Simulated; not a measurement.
# NH (triplet): PBE, r2SCAN, PBE0 over a scan of the distance N1–H2, aug-cc-pVDZ

Aim: run NH (triplet) with these functionals over a scan of the distance N1–H2, and hold them against the top wave-function level at the same points.

Method: aug-cc-pVDZ, all electrons in the functionals; program: unnamed code, Gaussian basis.

Plan: PBE, r2SCAN, PBE0, at 0.830 Å; 0.947 Å; 1.040 Å; 1.153 Å; 1.294 Å; 1.407 Å; 1.626 Å; 1.952 Å; 2.330 Å; 2.797 Å; 3.523 Å.

16 further runs of the same task are left out: 1 for a known fault of the program, 12 that didn't finish, 3 set aside as unsound or not needed.

**1. What is computed**

The geometry derives from a PBE0/def2-TZVP stationary point (not a proven minimum). One bond is set to the value named and the two fragments are kept rigid.

2 atoms, charge 0, spin multiplicity 3.

Atoms are counted from 1 here; the program's logs count them from 0.

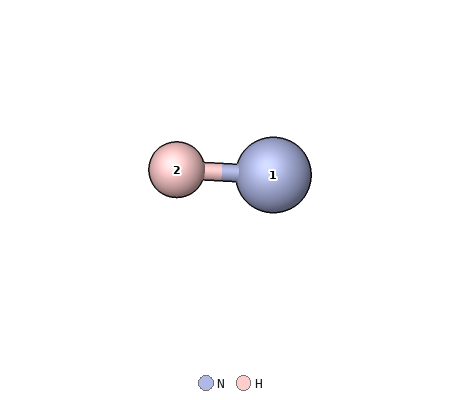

The structure; nitrogen light blue, hydrogen pink; atoms are numbered from 1 in the order of the file.

No dispersion term is added.

The geometry shown and the zero of energy belong to the point 1.040 Å. The yardstick, FCI, and other wave-function levels (R restricted, U unrestricted, valence and pair active spaces) come from earlier runs.

**2. PBE, 0.830 Å**

File in.yaml:

```yaml
crystal:
  periodic: [false, false, false]
  atoms:
    - {symbol: N, position_ang: [0.000000, 0.000000, 0.000000]}
    - {symbol: H, position_ang: [0.000000, 0.000000, 0.830000]}
basis:
  gaussian: {orbitals: aug-cc-pVDZ}
magnetization: {spin_polarized: true, initial_magnetization: 2}
hamiltonian: {xc: {name: PBE}}
output: {orbitals: {seedname: orbitals}}
```

Run with:

```console
$ dft run in.yaml --threads 1 --pin off --events-out ev --progress --plain --max-ram 2393MiB
```

Log:

```text
Functional definition: PBE
  name "PBE"
  cite "Perdew, Burke & Ernzerhof, Phys. Rev. Lett. 77, 3865 (1996) doi:10.1103/PhysRevLett.77.3865"
  parent pbe
  parameter kappa = 0.804
  parameter beta = 0.06672455060314922
  exchange = pbe_x(kappa = kappa, mu = beta*pi^2/3)
  correlation = pbe_c(beta = beta)
296 factors; their error is unknown
mean field evaluation 1: about -1497.6306 eV, gradient 2.0e1 eV
mean field evaluation 2: about -1496.8026 eV, gradient 2.3e1 eV
mean field evaluation 4: about -1499.4705 eV, gradient 2.0e-1 eV
mean field evaluation 8: about -1499.4622 eV, gradient 5.9e-4 eV
mean field -1499.46219181 eV, -55.1042191770 hartree, gradient 3.1e-5 eV, S^2 2.004059; 0 other end points of the search recorded, 0 dependent functions left out
reference -1499.46224618 eV, -55.1042211751 hartree; 5, 3 occupied and 27, 29 virtual orbitals, 296 factors
Total energy: -1499.46224618 eV, -55.1042211751 hartree
```

Run time: 0.45 s. Hardware: 1 thread of Arm Neoverse N1, shared host.

From the report: ⟨S²⟩ of the determinant 2.004 (pure triplet: 2.00).

**3. PBE, 0.947 Å**

Edit in.yaml of step 2 so:

```diff
@@ -4,3 +4,3 @@
     - {symbol: N, position_ang: [0.000000, 0.000000, 0.000000]}
-    - {symbol: H, position_ang: [0.000000, 0.000000, 0.830000]}
+    - {symbol: H, position_ang: [0.000000, 0.000000, 0.947000]}
 basis:
```

The command is unchanged.

Log, shortened:

```text
Functional definition: PBE
  name "PBE"
  cite "Perdew, Burke & Ernzerhof, Phys. Rev. Lett. 77, 3865 (1996) doi:10.1103/PhysRevLett.77.3865"
  parent pbe
[...]
296 factors; their error is unknown
[...]
mean field -1500.71467619 eV, -55.1502471290 hartree, gradient 7.3e-6 eV, S^2 2.004423; 0 other end points of the search recorded, 0 dependent functions left out
reference -1500.71472802 eV, -55.1502490337 hartree; 5, 3 occupied and 27, 29 virtual orbitals, 296 factors
Total energy: -1500.71472802 eV, -55.1502490337 hartree
```

Run time: 0.48 s. Hardware: 1 thread of Arm Neoverse N1, shared host.

From the report: ⟨S²⟩ of the determinant 2.004 (pure triplet: 2.00).

**4. PBE, 1.040 Å**

Edit in.yaml of step 3 so:

```diff
@@ -4,3 +4,3 @@
     - {symbol: N, position_ang: [0.000000, 0.000000, 0.000000]}
-    - {symbol: H, position_ang: [0.000000, 0.000000, 0.947000]}
+    - {symbol: H, position_ang: [0.000000, 0.000000, 1.039652]}
 basis:
```

Launched as before.

Log, shortened:

```text
Functional definition: PBE
  name "PBE"
  cite "Perdew, Burke & Ernzerhof, Phys. Rev. Lett. 77, 3865 (1996) doi:10.1103/PhysRevLett.77.3865"
  parent pbe
[...]
296 factors; their error is unknown
[...]
mean field -1500.97784150 eV, -55.1599182758 hartree, gradient 1.1e-5 eV, S^2 2.004889; 0 other end points of the search recorded, 0 dependent functions left out
reference -1500.97789216 eV, -55.1599201375 hartree; 5, 3 occupied and 27, 29 virtual orbitals, 296 factors
Total energy: -1500.97789216 eV, -55.1599201375 hartree
```

It took 0.45 s on 1 thread of Arm Neoverse N1, shared host.

From the report: ⟨S²⟩ of the determinant 2.005 (pure triplet: 2.00).

**5. PBE, 1.153 Å**

Edit in.yaml of step 4 so:

```diff
@@ -4,3 +4,3 @@
     - {symbol: N, position_ang: [0.000000, 0.000000, 0.000000]}
-    - {symbol: H, position_ang: [0.000000, 0.000000, 1.039652]}
+    - {symbol: H, position_ang: [0.000000, 0.000000, 1.153000]}
 basis:
```

Launched as before.

Log, shortened:

```text
Functional definition: PBE
  name "PBE"
  cite "Perdew, Burke & Ernzerhof, Phys. Rev. Lett. 77, 3865 (1996) doi:10.1103/PhysRevLett.77.3865"
  parent pbe
[...]
296 factors; their error is unknown
[...]
mean field -1500.85581126 eV, -55.1554337470 hartree, gradient 2.0e-5 eV, S^2 2.005918; 0 other end points of the search recorded, 0 dependent functions left out
reference -1500.85586069 eV, -55.1554355638 hartree; 5, 3 occupied and 27, 29 virtual orbitals, 296 factors
Total energy: -1500.85586069 eV, -55.1554355638 hartree
```

Wall time 0.45 s (1 thread of Arm Neoverse N1, shared host).

From the report: ⟨S²⟩ of the determinant 2.006 (pure triplet: 2.00).

From 1.040 Å: +11.8 kJ/mol.

**6. PBE, 1.294 Å**

Edit in.yaml of step 5 so:

```diff
@@ -4,3 +4,3 @@
     - {symbol: N, position_ang: [0.000000, 0.000000, 0.000000]}
-    - {symbol: H, position_ang: [0.000000, 0.000000, 1.153000]}
+    - {symbol: H, position_ang: [0.000000, 0.000000, 1.294000]}
 basis:
```

Launched as before.

Log, shortened:

```text
Functional definition: PBE
  name "PBE"
  cite "Perdew, Burke & Ernzerhof, Phys. Rev. Lett. 77, 3865 (1996) doi:10.1103/PhysRevLett.77.3865"
  parent pbe
[...]
296 factors; their error is unknown
[...]
mean field -1500.38311919 eV, -55.1380626342 hartree, gradient 4.3e-6 eV, S^2 2.008895; 0 other end points of the search recorded, 0 dependent functions left out
reference -1500.38316726 eV, -55.1380644005 hartree; 5, 3 occupied and 27, 29 virtual orbitals, 296 factors
Total energy: -1500.38316726 eV, -55.1380644005 hartree
```

It took 0.54 s on 1 thread of Arm Neoverse N1, shared host.

From the report: ⟨S²⟩ of the determinant 2.009 (pure triplet: 2.00).

From 1.040 Å: +57.4 kJ/mol.

**7. PBE, 1.407 Å**

Edit in.yaml of step 6 so:

```diff
@@ -4,3 +4,3 @@
     - {symbol: N, position_ang: [0.000000, 0.000000, 0.000000]}
-    - {symbol: H, position_ang: [0.000000, 0.000000, 1.294000]}
+    - {symbol: H, position_ang: [0.000000, 0.000000, 1.407000]}
 basis:
```

Launched as before.

Log, shortened:

```text
Functional definition: PBE
  name "PBE"
  cite "Perdew, Burke & Ernzerhof, Phys. Rev. Lett. 77, 3865 (1996) doi:10.1103/PhysRevLett.77.3865"
  parent pbe
[...]
296 factors; their error is unknown
[...]
mean field -1499.90545153 eV, -55.1205086712 hartree, gradient 2.0e-5 eV, S^2 2.014650; 0 other end points of the search recorded, 0 dependent functions left out
reference -1499.90549885 eV, -55.1205104103 hartree; 5, 3 occupied and 27, 29 virtual orbitals, 296 factors
Total energy: -1499.90549885 eV, -55.1205104103 hartree
```

Wall time 0.54 s (1 thread of Arm Neoverse N1, shared host).

From the report: ⟨S²⟩ of the determinant 2.015 (pure triplet: 2.00).

From 1.040 Å: +103.5 kJ/mol.

**8. PBE, 1.626 Å**

Edit in.yaml of step 7 so:

```diff
@@ -4,3 +4,3 @@
     - {symbol: N, position_ang: [0.000000, 0.000000, 0.000000]}
-    - {symbol: H, position_ang: [0.000000, 0.000000, 1.407000]}
+    - {symbol: H, position_ang: [0.000000, 0.000000, 1.626000]}
 basis:
```

Same command.

Log, shortened:

```text
Functional definition: PBE
  name "PBE"
  cite "Perdew, Burke & Ernzerhof, Phys. Rev. Lett. 77, 3865 (1996) doi:10.1103/PhysRevLett.77.3865"
  parent pbe
[...]
296 factors; their error is unknown
[...]
mean field -1498.96886097 eV, -55.0860896032 hartree, gradient 2.9e-5 eV, S^2 2.058023; 0 other end points of the search recorded, 0 dependent functions left out
reference -1498.96890913 eV, -55.0860913729 hartree; 5, 3 occupied and 27, 29 virtual orbitals, 296 factors
Total energy: -1498.96890913 eV, -55.0860913729 hartree
```

It took 0.54 s on 1 thread of Arm Neoverse N1, shared host.

From the report: ⟨S²⟩ of the determinant 2.058 (pure triplet: 2.00).

From 1.040 Å: +193.8 kJ/mol.

**9. PBE, 1.952 Å**

Edit in.yaml of step 8 so:

```diff
@@ -4,3 +4,3 @@
     - {symbol: N, position_ang: [0.000000, 0.000000, 0.000000]}
-    - {symbol: H, position_ang: [0.000000, 0.000000, 1.626000]}
+    - {symbol: H, position_ang: [0.000000, 0.000000, 1.952000]}
 basis:
```

Same command.

Log, shortened:

```text
Functional definition: PBE
  name "PBE"
  cite "Perdew, Burke & Ernzerhof, Phys. Rev. Lett. 77, 3865 (1996) doi:10.1103/PhysRevLett.77.3865"
  parent pbe
[...]
296 factors; their error is unknown
[...]
mean field -1497.94443839 eV, -55.0484427675 hartree, gradient 5.7e-5 eV, S^2 2.417737; 0 other end points of the search recorded, 0 dependent functions left out
reference -1497.94449395 eV, -55.0484448093 hartree; 5, 3 occupied and 27, 29 virtual orbitals, 296 factors
Total energy: -1497.94449395 eV, -55.0484448093 hartree
```

Wall time 0.57 s (1 thread of Arm Neoverse N1, shared host).

From the report: ⟨S²⟩ of the determinant 2.418 (pure triplet: 2.00).

From 1.040 Å: +292.7 kJ/mol.

**10. PBE, 2.330 Å**

Edit in.yaml of step 9 so:

```diff
@@ -4,3 +4,3 @@
     - {symbol: N, position_ang: [0.000000, 0.000000, 0.000000]}
-    - {symbol: H, position_ang: [0.000000, 0.000000, 1.952000]}
+    - {symbol: H, position_ang: [0.000000, 0.000000, 2.330000]}
 basis:
```

Same command.

Log, shortened:

```text
Functional definition: PBE
  name "PBE"
  cite "Perdew, Burke & Ernzerhof, Phys. Rev. Lett. 77, 3865 (1996) doi:10.1103/PhysRevLett.77.3865"
  parent pbe
[...]
296 factors; their error is unknown
[...]
mean field -1497.45961859 eV, -55.0306259687 hartree, gradient 2.4e-5 eV, S^2 2.800109; 1 other end points of the search recorded, 0 dependent functions left out
reference -1497.45968047 eV, -55.0306282428 hartree; 5, 3 occupied and 27, 29 virtual orbitals, 296 factors
Total energy: -1497.45968047 eV, -55.0306282428 hartree
```

Wall time 0.66 s (1 thread of Arm Neoverse N1, shared host).

From the report: ⟨S²⟩ of the determinant 2.800 (pure triplet: 2.00). The determinant is far from a pure spin state, so its energy mixes those of several spin states (harmless only where they are near-degenerate, as at dissociation).

From 1.040 Å: +339.5 kJ/mol.

**11. PBE, 2.797 Å**

Edit in.yaml of step 10 so:

```diff
@@ -4,3 +4,3 @@
     - {symbol: N, position_ang: [0.000000, 0.000000, 0.000000]}
-    - {symbol: H, position_ang: [0.000000, 0.000000, 2.330000]}
+    - {symbol: H, position_ang: [0.000000, 0.000000, 2.797000]}
 basis:
```

Same command.

Log, shortened:

```text
Functional definition: PBE
  name "PBE"
  cite "Perdew, Burke & Ernzerhof, Phys. Rev. Lett. 77, 3865 (1996) doi:10.1103/PhysRevLett.77.3865"
  parent pbe
[...]
296 factors; their error is unknown
[...]
mean field -1497.28619229 eV, -55.0242526695 hartree, gradient 4.0e-5 eV, S^2 2.949363; 1 other end points of the search recorded, 0 dependent functions left out
reference -1497.28625964 eV, -55.0242551445 hartree; 5, 3 occupied and 27, 29 virtual orbitals, 296 factors
Total energy: -1497.28625964 eV, -55.0242551445 hartree
```

It took 0.69 s on 1 thread of Arm Neoverse N1, shared host.

From the report: ⟨S²⟩ of the determinant 2.949 (pure triplet: 2.00). The determinant is far from a pure spin state, so its energy mixes those of several spin states (harmless only where they are near-degenerate, as at dissociation).

From 1.040 Å: +356.2 kJ/mol.

**12. PBE, 3.523 Å**

Edit in.yaml of step 11 so:

```diff
@@ -4,3 +4,3 @@
     - {symbol: N, position_ang: [0.000000, 0.000000, 0.000000]}
-    - {symbol: H, position_ang: [0.000000, 0.000000, 2.797000]}
+    - {symbol: H, position_ang: [0.000000, 0.000000, 3.523000]}
 basis:
```

Launched as before.

Log, shortened:

```text
Functional definition: PBE
  name "PBE"
  cite "Perdew, Burke & Ernzerhof, Phys. Rev. Lett. 77, 3865 (1996) doi:10.1103/PhysRevLett.77.3865"
  parent pbe
[...]
296 factors; their error is unknown
[...]
mean field -1497.23036235 eV, -55.0222009573 hartree, gradient 3.6e-6 eV, S^2 2.995846; 0 other end points of the search recorded, 0 dependent functions left out
reference -1497.23043658 eV, -55.0222036851 hartree; 5, 3 occupied and 27, 29 virtual orbitals, 296 factors
Total energy: -1497.23043658 eV, -55.0222036851 hartree
```

It took 0.54 s on 1 thread of Arm Neoverse N1, shared host.

From the report: ⟨S²⟩ of the determinant 2.996 (pure triplet: 2.00). The determinant is far from a pure spin state, so its energy mixes those of several spin states (harmless only where they are near-degenerate, as at dissociation).

From 1.040 Å: +361.6 kJ/mol.

**13. r2SCAN, 0.830 Å**

File in.yaml:

```yaml
crystal:
  periodic: [false, false, false]
  atoms:
    - {symbol: N, position_ang: [0.000000, 0.000000, 0.000000]}
    - {symbol: H, position_ang: [0.000000, 0.000000, 0.830000]}
basis:
  gaussian: {orbitals: aug-cc-pVDZ}
magnetization: {spin_polarized: true, initial_magnetization: 2}
hamiltonian: {xc: {name: r2SCAN}}
output: {forces: true}
```

The command is unchanged.

Log, shortened:

```text
Functional definition: r2SCAN
  name "r2SCAN"
  cite "Furness, Kaplan, Ning, Perdew & Sun, J. Phys. Chem. Lett. 11, 8208 (2020) doi:10.1021/acs.jpclett.0c02405"
  cite "Furness, Kaplan, Ning, Perdew & Sun, J. Phys. Chem. Lett. 11, 9248 (2020) doi:10.1021/acs.jpclett.0c03077"
  parent r2scan
[...]
296 factors; their error is unknown
[...]
mean field -1500.69076435 eV, -55.1493683852 hartree, gradient 2.2e-5 eV, S^2 2.007379; 0 other end points of the search recorded, 0 dependent functions left out
[...]
reference -1500.69078866 eV, -55.1493692784 hartree; 5, 3 occupied and 27, 29 virtual orbitals, 296 factors
Total energy: -1500.69078866 eV, -55.1493692784 hartree
Atom 0 at     0.000000     0.000000     0.000000 Å, force    -0.000000    -0.000000   -16.958610 eV/Å
Atom 1 at     0.000000     0.000000     0.830000 Å, force    -0.000000    -0.000000    16.958610 eV/Å
Dipole moment:     0.000000    -0.000000     0.342160 e Å
```

It took 1.4 s on 1 thread of Arm Neoverse N1, shared host.

From the report: ⟨S²⟩ of the determinant 2.007 (pure triplet: 2.00).

**14. r2SCAN, 0.947 Å**

Edit in.yaml of step 13 so:

```diff
@@ -4,3 +4,3 @@
     - {symbol: N, position_ang: [0.000000, 0.000000, 0.000000]}
-    - {symbol: H, position_ang: [0.000000, 0.000000, 0.830000]}
+    - {symbol: H, position_ang: [0.000000, 0.000000, 0.947000]}
 basis:
```

Launched as before.

Log, shortened:

```text
Functional definition: r2SCAN
  name "r2SCAN"
  cite "Furness, Kaplan, Ning, Perdew & Sun, J. Phys. Chem. Lett. 11, 8208 (2020) doi:10.1021/acs.jpclett.0c02405"
  cite "Furness, Kaplan, Ning, Perdew & Sun, J. Phys. Chem. Lett. 11, 9248 (2020) doi:10.1021/acs.jpclett.0c03077"
  parent r2scan
[...]
296 factors; their error is unknown
[...]
mean field -1501.90086625 eV, -55.1938388096 hartree, gradient 3.9e-5 eV, S^2 2.007971; 0 other end points of the search recorded, 0 dependent functions left out
[...]
reference -1501.90088920 eV, -55.1938396533 hartree; 5, 3 occupied and 27, 29 virtual orbitals, 296 factors
Total energy: -1501.90088920 eV, -55.1938396533 hartree
Atom 0 at     0.000000     0.000000     0.000000 Å, force     0.000000     0.000000    -5.136896 eV/Å
Atom 1 at     0.000000     0.000000     0.947000 Å, force     0.000000    -0.000000     5.136896 eV/Å
Dipole moment:    -0.000000    -0.000000     0.330454 e Å
```

Run time: 1.4 s. Hardware: 1 thread of Arm Neoverse N1, shared host.

From the report: ⟨S²⟩ of the determinant 2.008 (pure triplet: 2.00).

(Part 1 of 3 ends here.)
